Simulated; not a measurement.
## Nickel: which magnetic order is lowest

Wanted: the moments of Nickel and the energy of each order that was tried.

Main program and level: unnamed code; PBE; plane-wave spin-polarised DFT, collinear, PAW, self-consistent single point; PAW set soft_1.

## (1) The structure

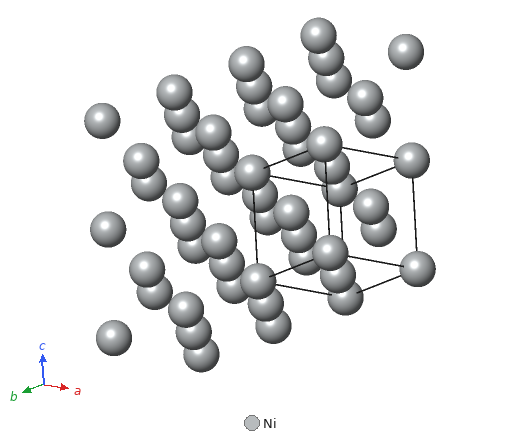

The cell as given, from a free direction (nickel light grey). 1×3×2 cells are drawn. This picture shows the conventional cell, with its axes. Some periodic images of atoms are drawn too.

## (2) Run 1 (ferro +)

The first start has every moment pointing the same way.

input.yaml

```yaml
crystal:
  lattice:
    - [0.0, 1.761935, 1.761935]
    - [1.761935, 0.0, 1.761935]
    - [1.761935, 1.761935, 0.0]
  atoms:
    - { symbol: Ni, position: [0.0, 0.0, 0.0], spin: 1.0 }
magnetization:
  spin_polarized: true
kpoints:
  mp_grid: { grid: [16, 16, 16] }
hamiltonian:
  xc: pbe
  pseudopotentials: { kind: paw, paw: { folder: soft_1 } }
scf:
  occupations: { method: fermi_dirac, width: 0.05 }
  lower_state_search: "off"
checkpoint:
  write: ground.run
  compress: false
  write_wavefunctions: false
  write_every: 100000
```

Run with:

```sh
$ dft run input.yaml --threads 4 --pin off --max-ram 8192MiB --backend cpu --events-out ev --progress --plain --runs-dir out
```

Numbers of over 12 decimals in the logs are rounded to 6 here.

What it wrote:

```text
Engine: dft, x86_64-unknown-linux-gnu
Pseudopotentials: kind: paw
Pseudopotential: Ni, paw, valence charge 18, recommended cutoff 420 eV (normal), soft_1/Ni.paw
Functional definition: PBE
  parameter kappa = 0.804
  parameter beta = 0.066725
  exchange = pbe_x(kappa = kappa, mu = beta*pi^2/3)
  correlation = pbe_c(beta = beta)
Crystal: 1 atoms, lattice volume = 10.940 Å³
Basis set: ecut = 420 eV, 181 PW (Γ)
Bands: 14, of which v1, the nominal top of the filled ones, is band 9 counted from 1 (8 counted from 0)
Symmetry: 48 space group operations
Space group: Fm-3m (ITA 225), of the structure as read, at distance tolerance 2.2e-5 Å
Magnetic group: BNS 225.116 (UNI 1618), of the structure as read, at distance tolerance 2.2e-5 Å
k-points: 145 of 4096
Non-local potential: Ni, projectors of the file, l = 0: 3, l = 1: 2, l = 2: 3, l = 3: 1
PAW form: soft (Blöchl's): semilocal exchange-correlation on the pseudo side does not see the compensation charge
PAW one-centre angular grid: Ni, 590 points (default); XC on 64 Gauss nodes
Initial density: superposition of atomic densities (chi_scale 0.1, normalization cell)
Starting moments: Σ|m| = 1 μB on 1 of 1 site
Initial wavefunctions: pseudopotential atomic-orbital guess
Functional: x = pbe(κ = 0.804, μ = 0.219515), c = pbe(β = 0.066725)
iter 1 solved again at ethr=1.07e-4 eV; its pass at ethr=3.10e-3 eV (dr2=1.93e-2 eV) is discarded
SCF iter   1: F=—  HF=-5839.723187 eV  |F-HF|=—  |Δ(HF+E_count)|=         —  Δρ=3.14e-2 (↑1.80e-2 ↓3.14e-2)  dr2=1.93e-2  dr2_m=5.52e-2  M=0.697 μB ∫|m|=0.739 μB  β_m=0.30  ethr=1.07e-4  ⟨swp⟩=1.0  Hψ=24378  notcnv=0
preconditioner: auto → none  [metal: Δε(μ)=0.019 eV  Ē_g=16.736 eV  σ=0.050 eV  W_gap=0.10  n_scr=0 (ndim 8)  ℏωp=35.5 eV  f_vac=0.000  D(μ)=1.85/eV (n_scr^D=26)]
SCF iter   2: F=—  HF=-5839.721023 eV  |F-HF|=—  |Δ(HF+E_count)|=   2.16e-3  Δρ=2.08e-2 (↑2.08e-2 ↓1.54e-2)  dr2=6.84e-3  dr2_m=2.80e-2  M=0.690 μB ∫|m|=0.743 μB  β_m=0.30  ethr=1.07e-4  ⟨swp⟩=2.7  Hψ=7605  notcnv=0
SCF iter   3: F=—  HF=-5839.724641 eV  |F-HF|=—  |Δ(HF+E_count)|=   3.62e-3  Δρ=1.57e-2 (↑1.45e-2 ↓1.57e-2)  dr2=1.20e-3  dr2_m=2.09e-2  M=0.665 μB ∫|m|=0.730 μB  β_m=0.30  ethr=3.80e-5  ⟨swp⟩=2.2  Hψ=6012  notcnv=0
SCF iter   4: F=—  HF=-5839.723509 eV  |F-HF|=—  |Δ(HF+E_count)|=   1.13e-3  Δρ=1.26e-2 (↑1.10e-2 ↓1.26e-2)  dr2=2.35e-4  dr2_m=1.40e-2  M=0.650 μB ∫|m|=0.722 μB  β_m=0.30  ethr=6.64e-6  ⟨swp⟩=2.0  Hψ=8205  notcnv=0
SCF iter   5: F=—  HF=-5839.726637 eV  |F-HF|=—  |Δ(HF+E_count)|=   3.13e-3  Δρ=1.06e-2 (↑8.68e-3 ↓1.06e-2)  dr2=3.14e-4  dr2_m=9.27e-3  M=0.638 μB ∫|m|=0.716 μB  β_m=0.30  ethr=1.31e-6  ⟨swp⟩=1.9  Hψ=5413  notcnv=0
SCF iter   6: F=—  HF=-5839.728462 eV  |F-HF|=—  |Δ(HF+E_count)|=   1.83e-3  Δρ=8.39e-3 (↑7.03e-3 ↓8.39e-3)  dr2=1.51e-4  dr2_m=5.94e-3  M=0.630 μB ∫|m|=0.712 μB  β_m=0.30  ethr=1.31e-6  ⟨swp⟩=1.0  Hψ=4110  notcnv=0
SCF iter   7: F=—  HF=-5839.729515 eV  |F-HF|=—  |Δ(HF+E_count)|=   1.05e-3  Δρ=6.44e-3 (↑5.77e-3 ↓6.44e-3)  dr2=3.35e-5  dr2_m=3.73e-3  M=0.624 μB ∫|m|=0.709 μB  β_m=0.30  ethr=8.37e-7  ⟨swp⟩=1.1  Hψ=4140  notcnv=0
Mixer restart at iter 7: flushing history
spin-set hold released at iteration 7 (site moments contracting): the magnetisation degrees of freedom join the quasi-Newton model from the next iteration; the mixer history was flushed
SCF iter   8: F=—  HF=-5839.730123 eV  |F-HF|=—  |Δ(HF+E_count)|=   6.08e-4  Δρ=4.88e-3 (↑4.73e-3 ↓4.88e-3)  dr2=2.61e-6  dr2_m=2.31e-3  M=0.620 μB ∫|m|=0.707 μB  β_m=0.61  ethr=1.86e-7  ⟨swp⟩=2.6  Hψ=6094  notcnv=0
SCF iter   9: F=—  HF=-5839.731179 eV  |F-HF|=—  |Δ(HF+E_count)|=   1.06e-3  Δρ=2.40e-3 (↑1.36e-3 ↓2.40e-3)  dr2=8.15e-4  dr2_m=2.91e-5  M=0.606 μB ∫|m|=0.699 μB  β_m=0.46  ethr=1.45e-8  ⟨swp⟩=3.2  Hψ=8731  notcnv=0
SCF iter  10: F=—  HF=-5839.731001 eV  |F-HF|=—  |Δ(HF+E_count)|=   1.78e-4  Δρ=3.30e-4 (↑2.72e-4 ↓3.30e-4)  dr2=8.36e-6  dr2_m=4.57e-6  M=0.606 μB ∫|m|=0.699 μB  β_m=0.60  ethr=1.45e-8  ⟨swp⟩=3.1  Hψ=8266  notcnv=0
SCF iter  11: F=—  HF=-5839.731008 eV  |F-HF|=—  |Δ(HF+E_count)|=   7.71e-6  Δρ=1.41e-4 (↑1.41e-4 ↓1.02e-4)  dr2=4.88e-7  dr2_m=1.15e-6  M=0.607 μB ∫|m|=0.699 μB  β_m=0.80  ethr=1.45e-8  ⟨swp⟩=2.0  Hψ=6192  notcnv=0
iter 12 did not close the SCF: its close was put off for a magnetic moment that had not settled (scf_convergence_deferred on its scf_iter line)
SCF iter  12: F=-5839.731010 eV  HF=-5839.731010 eV  |F-HF|=4.09e-8  |Δ(HF+E_count)|=   1.70e-6  Δρ=2.53e-5 (↑1.51e-5 ↓2.53e-5)  dr2=8.76e-9  dr2_m=3.94e-8  M=0.606 μB ∫|m|=0.698 μB  β_m=0.90  ethr=5.56e-10  ⟨swp⟩=1.5  Hψ=11170  notcnv=0
iter 13 did not close the SCF: its close was put off for a magnetic moment that had not settled (scf_convergence_deferred on its scf_iter line)
SCF iter  13: F=-5839.731010 eV  HF=-5839.731010 eV  |F-HF|=1.37e-9  |Δ(HF+E_count)|=   6.89e-8  Δρ=8.99e-6 (↑8.99e-6 ↓4.00e-6)  dr2=1.95e-9  dr2_m=3.90e-9  M=0.606 μB ∫|m|=0.698 μB  β_m=0.95  ethr=4.87e-11  ⟨swp⟩=1.1  Hψ=11267  notcnv=0
SCF iter  14: F=-5839.731010 eV  HF=-5839.731010 eV  |F-HF|=5.64e-11  |Δ(HF+E_count)|=  9.28e-10  Δρ=2.07e-6 (↑2.07e-6 ↓1.23e-6)  dr2=1.85e-10  dr2_m=1.93e-10  M=0.606 μB ∫|m|=0.698 μB  ethr=1.09e-11  ⟨swp⟩=1.0  Hψ=11540  notcnv=0
SCF 1 converged in 14 iterations: F = -5839.731010 eV  dr2 = 1.85e-10
  greatest PAW one-centre occupation: 1.001 electrons in one spin orbital (limit 2), on the Ni atom at site 0 (counted from 0), in its partial waves of l = 1
SCF converged after 14 iterations
Magnetization: 0.6064 μB (9.3032 up, 8.6968 down)
Absolute magnetization: 0.6993 μB (∫|ρ↑−ρ↓|, with the PAW one-centre terms)
Spin contamination: 0.0068 ħ² per cell (⟨S²⟩ above its minimum at these occupations)
Per-site moments (μB) at R_I (Å): [(0.645366, 1.027848)]
Free energy (F): -5839.731010 eV
Harris-Foulkes:  -5839.731010 eV  (|F-HF|=5.64e-11)
Internal energy: -5839.716867 eV  (E = F + TS)
E sigma→0 (E₀):  -5839.723939 eV
Entropy (-TS):   -0.014143 eV (-14.143 meV/atom)
Fermi energy:    17.836275 eV
--- Per-component energies (eV) ---
  E_band       = -290.364307
  E_kinetic    = 339.112400
  E_local      = -2745.919979  (includes V_loc(G=0)·N_el)
  E_nonlocal   = -117.584731
  E_hartree    = 1488.787762
  E_xc         = -112.812246
  E_vxc        = -145.551635  (∫ρ·V_xc dr)
  E_paw        = -1656.199737  (= ΣΔE_a)
  E_vpaw       = -597.995965  (= ΣTr[D̂ρ^β])
  E_aug_tail   = 0.001109  (compensation charges beyond the density's cutoff)
  E_ewald      = -3035.101444
  E_smearing   = -0.014143  (= −TS)
  E_closure    = 0.000000  (closes the sum)
  Σ components = -5839.731010   (vs F -5839.731010, Δ=0.00e0)
```

Wall time 2.6 s (4 threads of Intel Xeon Platinum 8488C (Sapphire Rapids), shared host); peak memory 0.29 GiB; 5.2 s of CPU time.

In the SCF lines HF is the Harris–Foulkes energy and dr2 the Hartree energy of the density residual, in eV; the loop may stop once dr2 is under the threshold and the program's other checks hold. Hψ counts applications of the Hamiltonian.

Site moment by atom:

```tsv
atom	site moment (μB)
Ni1	0.645
```

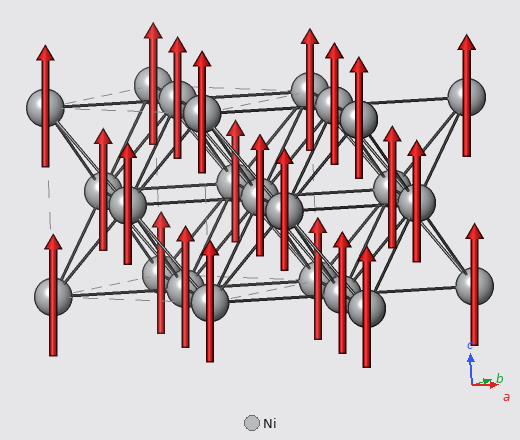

Site moment as arrows, the longest 0.645 μB. Up and down stand for the sign. Arrows give size and sign along the axis of quantisation, drawn up and down the page. 2×1×1 conventional cells are drawn. Some periodic images of atoms are drawn too.

The run ends ferromagnetic, with moments up to 0.645 μB.

## (3) Start 2: antiferro q=(0,1/2,1/2) +−

Wavevectors q are in fractions of the reciprocal vectors of the first cell as typed.

Opposed moments come next; the k mesh has the same density, so that energies compare.

The cell is doubled to 2 atoms to hold this order.

input.yaml, the sections that differ from step 2:

```yaml
crystal:
  lattice:
    - [0.0, 1.761935, 1.761935]
    - [3.52387, 0.0, 3.52387]
    - [3.52387, 1.761935, 1.761935]
  atoms:
    - { symbol: Ni, position: [0.0, 0.0, 0.0], spin: 1.0 }
    - { symbol: Ni, position: [0.0, 0.5, 0.0], spin: -1.0 }
kpoints:
  mp_grid: { grid: [16, 8, 16] }
# magnetization, hamiltonian, scf, checkpoint: as in step 2
```

What it wrote:

```text
basis.fft_grid_basis auto: the FFT boxes are laid along the combinations [[1, 0, 0], [0, 1, -1], [-1, 0, 1]] of the cell's own vectors, 2.492, 2.492 and 3.524 Å long. The dense box has 18×18×24 points. Along the cell's own vectors, as sized, it would have 18×36×30, 2.50 times as many. basis.fft_grid_basis: typed keeps the cell's own vectors: state it where this run's energies or levels are differenced outside the engine with another run's, or held beside a run that keeps those vectors.
[...]
Crystal: 2 atoms, lattice volume = 21.879 Å³
Basis set: ecut = 420 eV, 403 PW (Γ), FFT grids on a1, a2−a3, −a1+a3
Bands: 23, of which v1, the nominal top of the filled ones, is band 18 counted from 1 (17 counted from 0)
Symmetry: 16 space group operations
[...]
k-points: 205 of 2048
[...]
Starting moments: Σ|m| = 2 μB on 2 of 2 sites
Starting magnetic order: antiferromagnet; a translation exchanges its spin sublattices: spin-degenerate at every k-point
[...]
SCF iter  18: F=-11679.352779 eV  HF=-11679.352779 eV  |F-HF|=3.64e-12  |Δ(HF+E_count)|=   1.20e-8  Δρ=1.01e-6 (↑1.01e-6 ↓1.01e-6)  dr2=2.99e-11  dr2_m=1.86e-10  M=0.000 μB ∫|m|=0.233 μB  ethr=1.00e-12  ⟨swp⟩=1.8  Hψ=16636  notcnv=0
SCF 1 converged in 18 iterations: F = -11679.352779 eV  dr2 = 2.99e-11
[...]
SCF converged after 18 iterations
Magnetization: 0.0000 μB (18.0000 up, 18.0000 down)
Absolute magnetization: 0.2327 μB (∫|ρ↑−ρ↓|, with the PAW one-centre terms)
[...]
Per-site moments (μB) at R_I (Å): [(0.114781, 1.027848), (-0.114781, 1.027848)]
Free energy (F): -11679.352779 eV
[...]
Internal energy: -11679.293573 eV  (E = F + TS)
E sigma→0 (E₀):  -11679.323176 eV
Entropy (-TS):   -0.059206 eV (-29.603 meV/atom)
Fermi energy:    17.639779 eV
[...]
```

It took 2.9 s on 4 threads; peak memory 0.39 GiB.

Site moment by atom:

```tsv
atom	site moment (μB)
Ni1	0.115
Ni2	-0.115
```

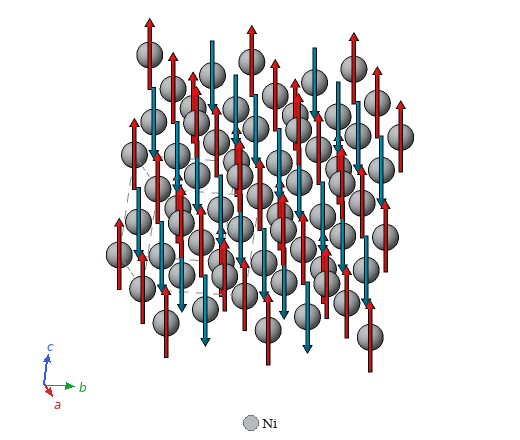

Site moment as arrows, the longest 0.115 μB. Up and down stand for the sign. Arrows give size and sign along the axis of quantisation, drawn up and down the page. The two directions have two colours. 2×2×2 conventional cells are drawn. Some periodic images of atoms are drawn too.

The run ends non-magnetic by the rule used here (no moment over 0.15 μB; the largest is 0.115), 54.6 meV an atom above the first run in free energy.

## (4) Run 3 (antiferro q=(0,0,1/2) +−)

A self-consistent run from these starting moments shows which magnetic state they lead to.

The cell is doubled to 2 atoms to hold this order.

This run holds the same structure in another cell (b 4.984 → 2.492 Å, c 4.316 → 4.984 Å, α 30.0 → 60.0°, β 54.7 → 60.0°).

input.yaml, the sections that differ from step 3:

```yaml
crystal:
  lattice:
    - [0.0, 1.761935, 1.761935]
    - [1.761935, 0.0, 1.761935]
    - [3.52387, 3.52387, 0.0]
  atoms:
    - { symbol: Ni, position: [0.0, 0.0, 0.0], spin: 1.0 }
    - { symbol: Ni, position: [0.0, 0.0, 0.5], spin: -1.0 }
kpoints:
  mp_grid: { grid: [16, 16, 8] }
# magnetization, hamiltonian, scf, checkpoint: as in step 3
```

What it wrote:

```text
[...]
Crystal: 2 atoms, lattice volume = 21.879 Å³
Basis set: ecut = 420 eV, 391 PW (Γ)
Bands: 23, of which v1, the nominal top of the filled ones, is band 18 counted from 1 (17 counted from 0)
Symmetry: 12 space group operations
[...]
k-points: 213 of 2048
[...]
Starting moments: Σ|m| = 2 μB on 2 of 2 sites
[...]
SCF iter  18: F=-11679.356664 eV  HF=-11679.356664 eV  |F-HF|=5.13e-10  |Δ(HF+E_count)|=   8.08e-9  Δρ=1.31e-6 (↑1.31e-6 ↓1.31e-6)  dr2=5.16e-10  dr2_m=9.46e-11  M=0.000 μB ∫|m|=0.565 μB  ethr=1.43e-11  ⟨swp⟩=1.0  Hψ=14550  notcnv=0
SCF 1 converged in 18 iterations: F = -11679.356664 eV  dr2 = 5.16e-10
[...]
SCF converged after 18 iterations
Magnetization: 0.0000 μB (18.0000 up, 18.0000 down)
Absolute magnetization: 0.5654 μB (∫|ρ↑−ρ↓|, with the PAW one-centre terms)
[...]
Per-site moments (μB) at R_I (Å): [(0.275670, 1.027848), (-0.275670, 1.027848)]
Free energy (F): -11679.356664 eV
[...]
Internal energy: -11679.305337 eV  (E = F + TS)
E sigma→0 (E₀):  -11679.331000 eV
Entropy (-TS):   -0.051327 eV (-25.663 meV/atom)
Fermi energy:    17.655315 eV
[...]
```

Run time: 2.8 s. Hardware: 4 threads; peak memory 0.42 GiB.

Site moment by atom:

```tsv
atom	site moment (μB)
Ni1	0.276
Ni2	-0.276
```

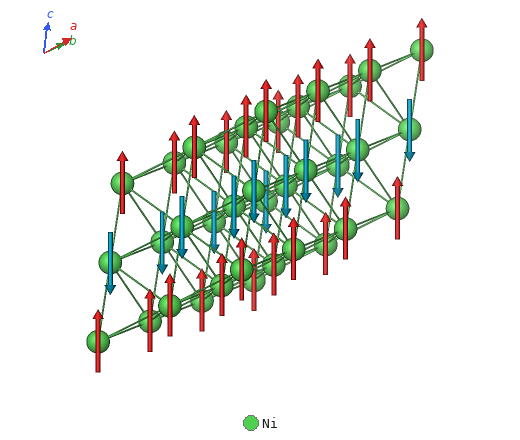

Site moment as arrows, the longest 0.276 μB. Up and down stand for the sign. Arrows give size and sign along the axis of quantisation, drawn up and down the page. The two directions have two colours. 2×3×1 cells are drawn. Some periodic images of atoms are drawn too.

The run ends antiferromagnetic, with moments up to 0.276 μB, 52.7 meV an atom above the first run in free energy.

## (5) The states side by side

Lowest of the starts tried; no proof of the ground state; «order kept» is no where a typed moment turned over or fell under 0.15 μB. Ranking, by row:

```tsv
typed order	final state	order kept	energy over the lowest (meV an atom)	energy (meV a magnetic atom)	largest moment (μB)	net moment (μB a cell)	atoms
ferro +	ferromagnetic	yes	0	0	0.645	0.606	1
antiferro q=(0,0,1/2) +-	antiferromagnetic	yes	52.68	52.68	0.276	0	2
antiferro q=(0,1/2,1/2) +-	non-magnetic	no	54.62	54.62	0.115	0	2
```

## (6) Results

| Item | Value |
| --- | --- |
| lowest state found | ferromagnetic (typed ferro +) |
| largest site moment in that state | 0.645 μB |
| net moment a cell in that state | 0.61 μB |
| next state | antiferromagnetic, 52.7 meV a magnetic atom higher |

In words: Of the runs that finished, the ferromagnetic state from the start «ferro +» lies lowest, with moments up to 0.645 μB, 53 meV a magnetic atom below the next, an antiferromagnetic state. 1 of 3 starts lost or turned typed moments, so their energies belong to the state reached, not the one typed.

What this leaves open: Only free energies at a smearing of 0.05 eV are compared; with states at the Fermi level the differences shift at zero width. Only 3 distinct collinear end states were compared; further patterns, canted and longer-period orders are not in the ranking. The cell is a database entry; whether it is the phase that this substance takes at low temperature was not checked, so the results belong to this structure alone. The program's own search for lower states was off in the run that this rests on.

[Logs and program files are shortened in this print: banners, set-up blocks, solver, clock and traceback lines can be left out without a mark of their own.]

[Logs are printed without paths, hosts, clocks, repeated set-up lines and the standing remarks that a program may print on its own settings, such as how far it seeks lower states.]

[Hosts, paths, dates, database ids (printed as entryN), source tags and the programs' standing remarks are cut or masked in the printed files.]

[Where a cell is said to come from a database of computed structures, the database is the Materials Project.]
